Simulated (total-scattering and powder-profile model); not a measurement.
# Reading crystallite size from peak widths: Bi₂O₃

Bi₂O₃, tetragonal, space group P4̄b2 (No. 117); a = 7.743 Å and c = 5.630 Å. The lines were simulated for Cu Kα₁ and Kα₂ radiation with everything equal but the crystallites: large ones, ones of 100 nm and 20 nm, and ones with a microstrain of 0.1 %. The left panel shows the shape that the simulation gives one line, without its neighbours; the right one shows the widths of all lines. All widths are those of the Kα₁ line alone; the Kα₂ line beside it widens the peak that is measured.

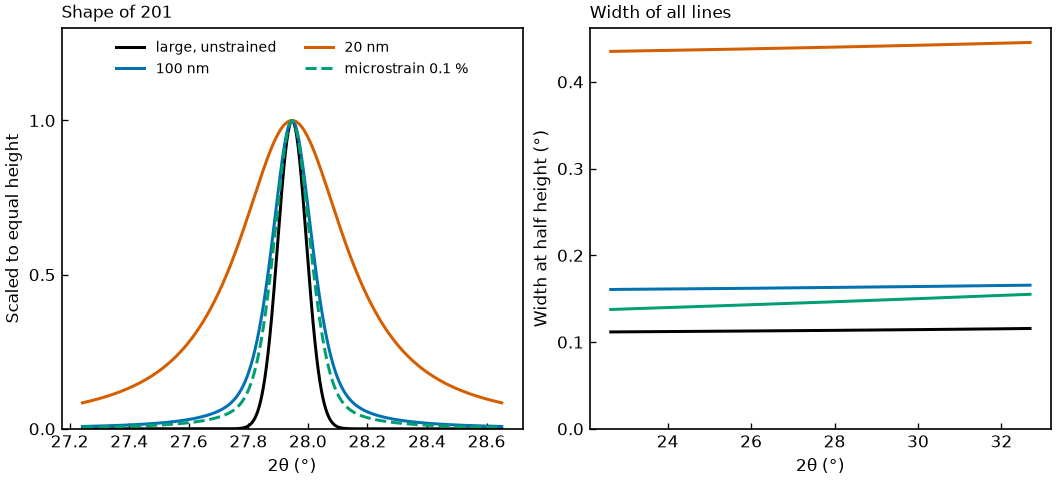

(201) at 27.9° is 0.114° wide for large, unstrained crystallites, which is the instrument's share, and 0.440° for crystallites of 20 nm. Scherrer's formula D = 0.9λ/(β cos θ), with the difference of 0.327° as β, gives 25 nm against the 20 nm put in; the two widths don't simply add, since the instrument's part is Gaussian and that of the size Lorentzian. Microstrain, a spread of the lattice constants, broadens lines by 4ε tan θ and so acts most at high angles, while the size broadens them by 1/cos θ, nearly evenly at low angles. That difference tells the two apart.
